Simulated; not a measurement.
# Atoms in MgAl₂C₂

MgAl₂C₂, trigonal, space group P3̄m1 (No. 164), a = 3.373 Å and c = 5.783 Å. This is the relaxed structure, by r²SCAN.

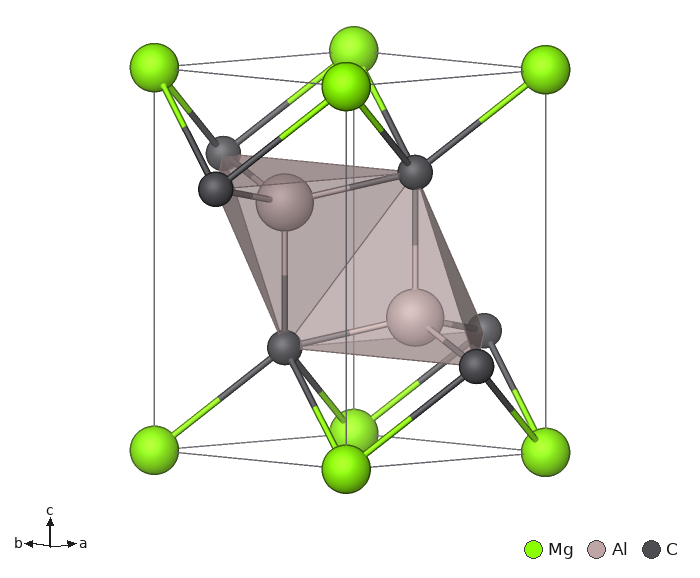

The Al atoms sit inside the shaded polyhedra. Thin lines mark the conventional cell. Atoms beyond the cell are drawn where they complete the neighbours of those inside.

Each Mg has six C neighbours, 2.50 Å away, at the corners of an octahedron. Around each Al lie four C, at the corners of a distorted tetrahedron, three at 2.00 Å and one at 2.19 Å. The MgC₆ octahedra share edges with one another. The AlC₄ tetrahedra share edges and corners with one another. Each C is bound to four Al and three Mg. Taken together, the bonds run through the whole crystal in three dimensions.

With 1 formula unit in a cell of 57.0 Å³ the density is 2.98 g/cm³. Whether MgAl₂C₂ takes this structure at room conditions isn't tested here.

The run (cell relaxation, r2SCAN, MgAl2C2, 5 atoms, k-mesh 9×9×5, cutoff 500 eV) took 48 s on 1 thread of Arm Neoverse N1, shared host.
